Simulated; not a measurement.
# InCl: a test of stability by relaxation

The task, for InCl: break the symmetry and see whether a relaxation comes back and disturb the structure and relax it again.

Program: an electronic-structure code. Level of theory: DFT PBE+D3(BJ), scalar-relativistic, plane waves, PAW. These are calculated values, not measurements.

1 further run of the same task is left out (set aside as unsound or not needed).

### Step 1. Starting point

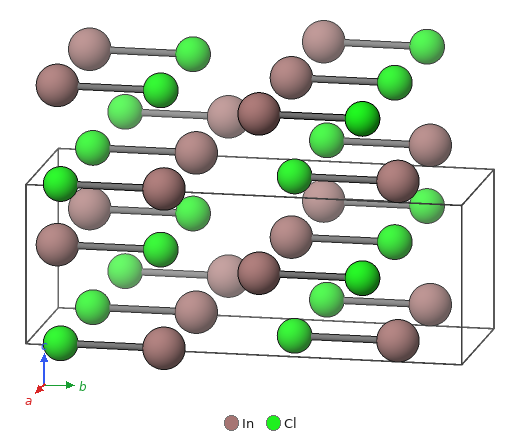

The starting structure, seen slightly off an axis (indium brown, chlorine green). 2×1×2 cells are drawn. The cell drawn here is the conventional one.

Coordinates:

```
In Cl
1.0
     2.15426   -6.03324    0.00000
     2.15426    6.03324    0.00000
     0.00000    0.00000    4.44175
In Cl
2 2
Direct
  0.39075 0.60925 0.75000
  0.60925 0.39075 0.25000
  0.84634 0.15366 0.25000
  0.15366 0.84634 0.75000
```

It goes back to an entry of the Materials Project, which need not be the stable form.

This cell was relaxed beforehand with the same method: volume 28.87 Å³/atom, gap on the mesh 1.07 eV.

### Step 2. The undisturbed cell

File input.yaml:

```yaml
crystal:
  lattice:
    - [2.1542594448, -6.0332414017, 0.0]
    - [2.1542594448, 6.0332414017, 0.0]
    - [0.0, 0.0, 4.4417485092]
  atoms:
    - { symbol: In, position: [0.390752658, 0.609247342, 0.75] }
    - { symbol: In, position: [0.609247342, 0.390752658, 0.25] }
    - { symbol: Cl, position: [0.8463381765, 0.1536618235, 0.25] }
    - { symbol: Cl, position: [0.1536618235, 0.8463381765, 0.75] }
basis:
  ecutwfc: 420
kpoints:
  mp_grid: { grid: [6, 6, 6] }
hamiltonian:
  xc: pbe
  dispersion: d3bj
scf:
  occupations: { method: gaussian, width: 0.05 }
output:
  forces: true
  stress: true
  eigenvalues: true
  write_density: true
  write_potential: true
  elf: true
  volumetric_format: npy
```

Command:

```sh
> dft run input.yaml --threads 1 --pin off --max-ram 2560MiB --backend cpu --events-out ev --progress --plain --runs-dir out
```

Standard output:

```text
Warning: RAYON_NUM_THREADS=1 ignored (pool sized by the plan → 1); use --threads N
Engine: dft, aarch64-unknown-linux-gnu
Pseudopotentials: kind: paw
Pseudopotential: In, paw, valence charge 13, recommended cutoff 420 eV (normal), In.paw
Pseudopotential: Cl, paw, valence charge 7, recommended cutoff 420 eV (normal), Cl.paw
Functional definition: PBE
  parameter kappa = 0.804
  parameter beta = 0.06672455060314922
  exchange = pbe_x(kappa = kappa, mu = beta*pi^2/3)
  correlation = pbe_c(beta = beta)
Crystal: 4 atoms, lattice volume = 115.460 Å³
Basis set: ecut = 420 eV, 2253 PW (Γ), exchange–correlation on 90×90×60 points (8 copies of the dense FFT grid, shifted against one another)
Bands: 24, of which v1, the nominal top of the filled ones, is band 20 counted from 1 (19 counted from 0)
Symmetry: 8 space group operations
Space group: Cmcm (ITA 63), of the structure as read, at distance tolerance 4.9e-5 Å
k-points: 52 of 216
Non-local potential: In, projectors of the file, l = 0: 2, l = 1: 2, l = 2: 2, l = 3: 2
Non-local potential: Cl, projectors of the file, l = 0: 2, l = 1: 2, l = 2: 2
PAW form: soft (Blöchl's): semilocal exchange-correlation on the pseudo side does not see the compensation charge
PAW one-centre angular grid: In, 590 points (default); XC on 64 Gauss nodes
PAW one-centre angular grid: Cl, 110 points (default); XC on 64 Gauss nodes
Initial density: superposition of atomic densities (neutral atoms: chi_scale 0, normalization atom), corrected by the library's trained network
Initial wavefunctions: pseudopotential atomic-orbital guess
Functional: x = pbe(κ = 0.804, μ = 0.2195149727645171), c = pbe(β = 0.06672455060314922)
SCF iter   1: F=—  HF=-13358.933424 eV  |F-HF|=—  |Δ(HF+E_count)|=         —  Δρ=9.94e-4  dr2=9.80e-4  ethr=1.77e-3  ⟨swp⟩=6.5  Hψ=5702  notcnv=0
preconditioner: auto → Resta (q_TF=auto, 2.286 Å⁻¹)  ε∞=3.8  [insulator: Δε(μ)=1.092 eV  Ē_g=13.036 eV  σ=0.050 eV  W_gap=1.00  n_scr=26 (ndim 8)  ℏωp=21.9 eV  f_vac=0.012  D(μ)=0.00/eV (n_scr^D=0)  ε∞_Penn≈3.8]
SCF iter   2: F=—  HF=-13358.931402 eV  |F-HF|=—  |Δ(HF+E_count)|=   2.02e-3  Δρ=5.89e-4  dr2=4.08e-4  ethr=2.45e-6  ⟨swp⟩=2.0  Hψ=2710  notcnv=0
SCF iter   3: F=—  HF=-13358.931562 eV  |F-HF|=—  |Δ(HF+E_count)|=   1.61e-4  Δρ=2.41e-4  dr2=7.94e-5  ethr=1.02e-6  ⟨swp⟩=3.0  Hψ=2193  notcnv=0
SCF iter   4: F=—  HF=-13358.931621 eV  |F-HF|=—  |Δ(HF+E_count)|=   5.87e-5  Δρ=8.57e-5  dr2=8.08e-6  ethr=1.98e-7  ⟨swp⟩=2.0  Hψ=1664  notcnv=0
SCF iter   5: F=—  HF=-13358.931622 eV  |F-HF|=—  |Δ(HF+E_count)|=   1.04e-6  Δρ=3.57e-5  dr2=1.57e-6  ethr=2.02e-8  ⟨swp⟩=2.0  Hψ=2144  notcnv=0
SCF iter   6: F=-13358.931622 eV  HF=-13358.931622 eV  |F-HF|=4.81e-9  |Δ(HF+E_count)|=   1.50e-7  Δρ=8.03e-6  dr2=6.15e-8  ethr=2.50e-10  ⟨swp⟩=7.1  Hψ=9160  notcnv=0
SCF 1 converged in 6 iterations: F = -13358.931622 eV  dr2 = 6.15e-8
SCF converged after 6 iterations
Free energy (F): -13358.931622 eV
Harris-Foulkes:  -13358.931622 eV  (|F-HF|=4.81e-9)
Internal energy: -13358.931622 eV  (E = F + TS)
E sigma→0 (E₀):  -13358.931622 eV
Fermi energy:    6.050881 eV
--- Per-component energies (eV) ---
  E_band       = -172.710601
  E_kinetic    = 799.299301
  E_local      = -3014.992088  (includes V_loc(G=0)·N_el)
  E_nonlocal   = 788.925466
  E_hartree    = 1139.670046
  E_xc         = -646.560745
  E_vxc        = -443.517071  (∫ρ·V_xc dr)
  E_paw        = -9616.829113  (= ΣΔE_a)
  E_vpaw       = -581.759966  (= ΣTr[D̂ρ^β])
  E_aug_tail   = 0.000232  (compensation charges beyond the density's cutoff)
  E_ewald      = -2807.523252
  E_disp       = -0.921468  (pairwise vdW)
  E_smearing   = -0.000000  (= −TS)
  E_closure    = -0.000000  (closes the sum)
  Σ components = -13358.931622   (vs F -13358.931622, Δ=0.00e0)
--- Forces (eV/Å), atoms counted from 1 ---
  atom   1  In     0.00000000    -0.00037813     0.00000000
  atom   2  In     0.00000000     0.00037813     0.00000000
  atom   3  Cl     0.00000000     0.00093158     0.00000000
  atom   4  Cl     0.00000000    -0.00093158     0.00000000
  max |Σ_I F_I| component: 1.08e-19 eV/Å
--- Stress (GPa, compression-positive) ---
       -0.021287       0.000000       0.000000
        0.000000       0.002924       0.000000
        0.000000       0.000000       0.000801
  P = ⅓ Tr σ = -0.0059 GPa (-0.059 kbar)
--- Band table (eV; the first three rows and the last of 52) ---
  k-point 0: bands = ["-9.8038", "-9.5912", "-8.5190", "-8.4994", "-8.4622", "-8.4488", "-8.4407", "-8.4247", "-8.4117", "-8.4064", "-8.3393", "-8.2162", "0.7607", "1.3481", "1.3783", "1.6976", "2.0108", "2.4421", "2.5328", "4.3063", "8.9544", "9.7357", "9.8360", "10.4293"]
  k-point 1: bands = ["-9.7669", "-9.5821", "-8.5161", "-8.4975", "-8.4562", "-8.4556", "-8.4485", "-8.4201", "-8.4080", "-8.4059", "-8.3466", "-8.2353", "0.7051", "0.8059", "1.1448", "2.0940", "2.0976", "2.4860", "2.9819", "4.4435", "8.6098", "9.1614", "9.5914", "10.4306"]
  k-point 2: bands = ["-9.6805", "-9.5731", "-8.5077", "-8.4949", "-8.4672", "-8.4618", "-8.4398", "-8.4128", "-8.4077", "-8.4048", "-8.3550", "-8.2835", "0.2679", "0.2963", "1.3994", "2.1632", "2.3066", "2.5506", "3.7248", "4.6623", "7.6476", "8.8683", "9.2328", "9.6827"]
  k-point 51: bands = ["-9.5787", "-9.5787", "-8.4764", "-8.4764", "-8.4599", "-8.4599", "-8.4171", "-8.4171", "-8.4165", "-8.4165", "-8.3866", "-8.3866", "-0.2996", "-0.2996", "2.4707", "2.4707", "2.5831", "2.5831", "4.4978", "4.4978", "7.2437", "7.2437", "9.6454", "9.6454"]
```

Wall time 12 s (1 thread of Arm Neoverse V1, shared host); peak memory 0.42 GiB.

Axes a, b and c in the maps are those of this run's conventional cell (a, b, c = 4.309, 12.066, 4.442 Å).

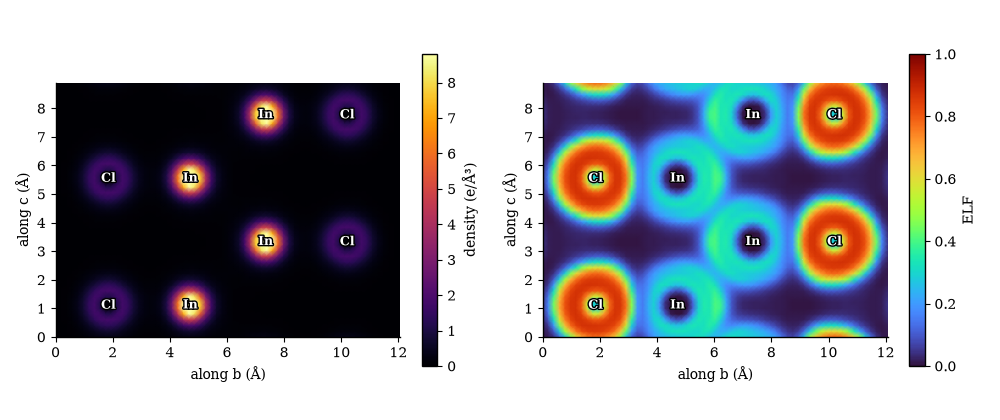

Density (left) and ELF (right) in a lattice plane of the grid's cell (edges 12.07 and 4.44 Å, at 0.000 of the third edge), which holds In and Cl. Only atoms in the plane are labelled; the density scale stops at 8.81 e/Å³. Both are smooth fields of the valence electrons: close to the nuclei they are not physical.

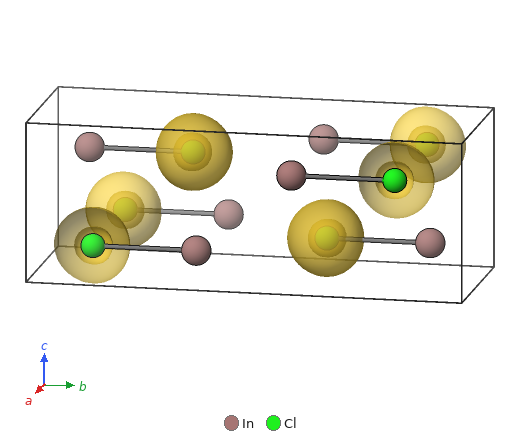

Surface of ELF = 0.81, drawn in one cell.

The highest ELF values outside the cores: 0.87 in the shell around Cl, 0.8 Å from Cl.

Reference values: F = -13358.9316 eV; pressure -0.01 GPa; largest force 0.001 eV/Å; gap on the mesh 1.09 eV.

### Step 3. Breaking the symmetry

Atom 2 moved 1.20 Å. Displacements in the unstrained cell, with the mean shift removed:

```tsv
atom	ux (Å)	uy (Å)	uz (Å)
In1	-0.068	0.231	-0.179
In2	0.204	-0.694	0.536
Cl3	-0.068	0.231	-0.179
Cl4	-0.068	0.231	-0.179
```

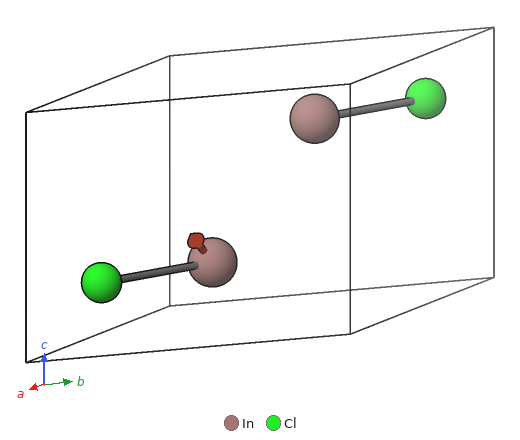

The displacements as arrows, enlarged. Each atom of the cell is drawn once.

### Step 4. The disturbed cell, one point

File input.yaml:

```yaml
crystal:
  lattice:
    - [2.1542594448, -6.0332414017, 0.0]
    - [2.1542594448, 6.0332414017, 0.0]
    - [0.0, 0.0, 4.4417485092]
  atoms:
    - { symbol: In, position: [0.3558167693, 0.6126309141, 0.7097699478] }
    - { symbol: In, position: [0.714055008, 0.3806019416, 0.3706901566] }
    - { symbol: Cl, position: [0.8114022878, 0.1570453956, 0.2097699478] }
    - { symbol: Cl, position: [0.1187259348, 0.8497217486, 0.7097699478] }
basis:
  ecutwfc: 420
kpoints:
  mp_grid: { grid: [6, 6, 6] }
hamiltonian:
  xc: pbe
  dispersion: d3bj
scf:
  occupations: { method: gaussian, width: 0.05 }
output:
  forces: true
  stress: true
  eigenvalues: true
  write_density: true
  write_potential: true
  elf: true
  volumetric_format: npy
```

Command:

```sh
> dft run input.yaml --threads 1 --pin off --max-ram 2560MiB --backend cpu --events-out ev --progress --plain --runs-dir out
```

Standard output:

```text
Warning: RAYON_NUM_THREADS=1 ignored (pool sized by the plan → 1); use --threads N
[... 9 set-up lines as earlier in the session ...]
Crystal: 4 atoms, lattice volume = 115.460 Å³
Basis set: ecut = 420 eV, 2253 PW (Γ), exchange–correlation on 90×90×60 points (8 copies of the dense FFT grid, shifted against one another)
Bands: 24, of which v1, the nominal top of the filled ones, is band 20 counted from 1 (19 counted from 0)
Symmetry: 1 space group operations
Space group: P1 (ITA 1), of the structure as read, at distance tolerance 4.9e-5 Å
k-points: 112 of 216 (time reversal used)
[... 8 set-up lines as earlier in the session ...]
SCF iter   1: F=—  HF=-13355.990218 eV  |F-HF|=—  |Δ(HF+E_count)|=         —  Δρ=4.43e-3  dr2=8.06e-2  ethr=1.77e-3  ⟨swp⟩=6.8  Hψ=12843  notcnv=0
preconditioner: auto → Resta (q_TF=auto, 2.286 Å⁻¹)  ε∞=3.6  [insulator: Δε(μ)=0.131 eV  Ē_g=13.456 eV  σ=0.050 eV  W_gap=0.93  n_scr=26 (ndim 8)  ℏωp=21.9 eV  f_vac=0.034  D(μ)=0.08/eV (n_scr^D=0)  ε∞_Penn≈3.6]
SCF iter   2: F=—  HF=-13355.970728 eV  |F-HF|=—  |Δ(HF+E_count)|=   1.95e-2  Δρ=2.09e-3  dr2=1.52e-2  ethr=2.02e-4  ⟨swp⟩=2.7  Hψ=4955  notcnv=0
SCF iter   3: F=—  HF=-13355.967388 eV  |F-HF|=—  |Δ(HF+E_count)|=   3.34e-3  Δρ=6.63e-4  dr2=1.38e-3  ethr=3.79e-5  ⟨swp⟩=2.1  Hψ=3419  notcnv=0
SCF iter   4: F=—  HF=-13355.967463 eV  |F-HF|=—  |Δ(HF+E_count)|=   7.50e-5  Δρ=2.28e-4  dr2=8.50e-5  ethr=3.44e-6  ⟨swp⟩=2.0  Hψ=3547  notcnv=0
SCF iter   5: F=—  HF=-13355.967513 eV  |F-HF|=—  |Δ(HF+E_count)|=   5.00e-5  Δρ=5.87e-5  dr2=6.85e-6  ethr=2.13e-7  ⟨swp⟩=3.0  Hψ=4929  notcnv=0
SCF iter   6: F=—  HF=-13355.967516 eV  |F-HF|=—  |Δ(HF+E_count)|=   2.94e-6  Δρ=1.99e-5  dr2=5.93e-7  ethr=1.71e-8  ⟨swp⟩=2.0  Hψ=4705  notcnv=0
SCF iter   7: F=-13355.967517 eV  HF=-13355.967517 eV  |F-HF|=4.85e-8  |Δ(HF+E_count)|=   6.41e-7  Δρ=5.33e-6  dr2=5.93e-8  ethr=2.50e-10  ⟨swp⟩=11.0  Hψ=21840  notcnv=0
SCF 1 converged in 7 iterations: F = -13355.967517 eV  dr2 = 5.93e-8
SCF converged after 7 iterations
Free energy (F): -13355.967517 eV
Harris-Foulkes:  -13355.967517 eV  (|F-HF|=4.85e-8)
Internal energy: -13355.967406 eV  (E = F + TS)
E sigma→0 (E₀):  -13355.967462 eV
Entropy (-TS):   -0.000111 eV (-0.028 meV/atom)
Fermi energy:    6.646618 eV
--- Per-component energies (eV) ---
  E_band       = -183.753462
  E_kinetic    = 810.421289
  E_local      = -3352.308976  (includes V_loc(G=0)·N_el)
  E_nonlocal   = 790.915621
  E_hartree    = 1299.782155
  E_xc         = -649.552720
  E_vxc        = -447.695573  (∫ρ·V_xc dr)
  E_paw        = -9618.792115  (= ΣΔE_a)
  E_vpaw       = -584.651917  (= ΣTr[D̂ρ^β])
  E_aug_tail   = 0.000233  (compensation charges beyond the density's cutoff)
  E_ewald      = -2635.521243
  E_disp       = -0.911650  (pairwise vdW)
  E_smearing   = -0.000111  (= −TS)
  E_closure    = 0.000000  (closes the sum)
  Σ components = -13355.967517   (vs F -13355.967517, Δ=0.00e0)
--- Forces (eV/Å), atoms counted from 1 ---
  atom   1  In     0.11499057    -1.24279189     0.21038808
  atom   2  In    -0.44349542     8.76165259     0.71870554
  atom   3  Cl    -0.87984931    -7.62462455    -2.49429206
  atom   4  Cl     1.20834903     0.10575195     1.56509550
  max |Σ_I F_I| component: 1.03e-4 eV/Å
--- Stress (GPa, compression-positive) ---
        8.582634       2.589301       3.315421
        2.589301      21.310895       6.748938
        3.315421       6.748939       7.256814
  P = ⅓ Tr σ = 12.3834 GPa (123.834 kbar)
--- Band table (eV; the first three rows and the last of 112) ---
  k-point 0: bands = ["-11.9750", "-10.2128", "-8.6725", "-8.6606", "-8.6114", "-8.6029", "-8.5910", "-8.2941", "-8.2534", "-8.1674", "-8.1421", "-7.7996", "-0.7891", "0.6869", "0.8271", "0.9718", "1.7622", "2.1541", "2.3837", "5.2981", "8.5954", "9.1935", "10.1412", "10.3236"]
  k-point 1: bands = ["-11.9630", "-10.1998", "-8.6699", "-8.6645", "-8.6119", "-8.6032", "-8.5865", "-8.2923", "-8.2512", "-8.1702", "-8.1320", "-7.8152", "-0.8894", "0.2077", "0.8501", "1.4260", "1.6283", "2.0614", "2.8058", "5.4779", "8.5547", "8.8446", "9.6698", "9.9605"]
  k-point 2: bands = ["-11.9390", "-10.1734", "-8.6740", "-8.6639", "-8.6129", "-8.6041", "-8.5757", "-8.2891", "-8.2461", "-8.1744", "-8.1064", "-7.8543", "-1.1433", "-0.1430", "1.0160", "1.3712", "1.7291", "2.0846", "3.4403", "5.8808", "7.7531", "8.4444", "9.0007", "9.7274"]
  k-point 111: bands = ["-11.9233", "-10.1444", "-8.6782", "-8.6599", "-8.6151", "-8.6026", "-8.5816", "-8.2888", "-8.2424", "-8.1760", "-8.0899", "-7.8899", "-1.4616", "-0.5122", "1.1293", "1.6185", "2.0324", "2.1384", "4.2031", "6.3468", "6.6933", "7.9773", "9.0135", "9.5859"]
```

Wall time 47 s (1 thread of Arm Neoverse V1, shared host); peak memory 0.49 GiB.

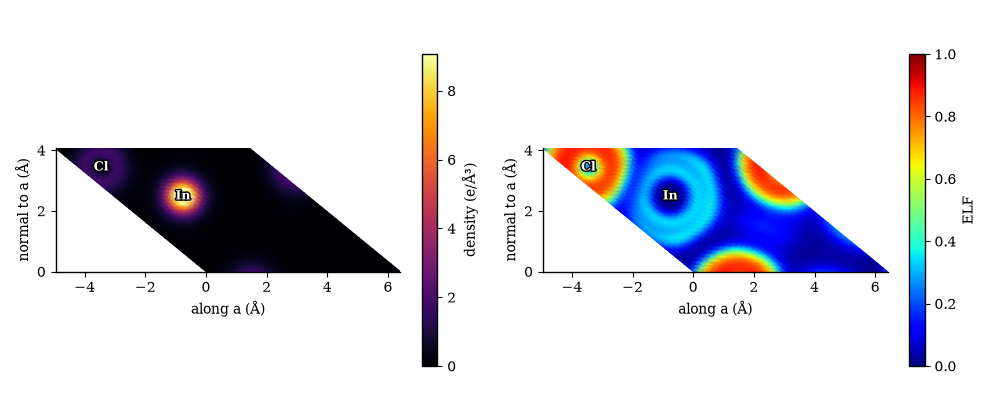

Density (left) and ELF (right) in a lattice plane of the grid's cell (edges 6.41 and 6.41 Å, at 0.710 of the third edge), which holds In and Cl. Only atoms in the plane are labelled; the density scale stops at 9.07 e/Å³. Both are smooth fields of the valence electrons: close to the nuclei they are not physical.

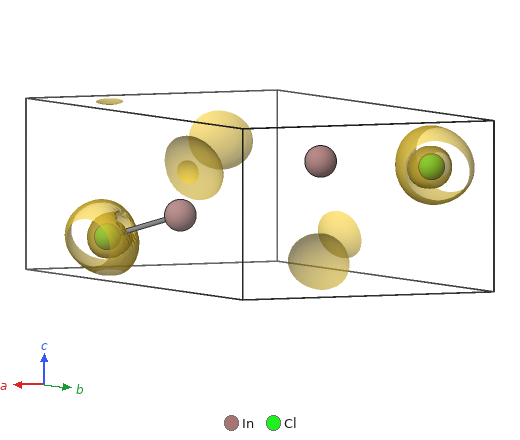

Surface of ELF = 0.83, drawn in one cell.

The highest ELF values outside the cores: 0.89 beside Cl, off the lines to its neighbours, 0.8 Å from Cl; 0.89 in the shell around Cl, 0.8 Å from Cl; 0.79 between the atoms, 1.7 Å from In.

[end of part 1 of 3]
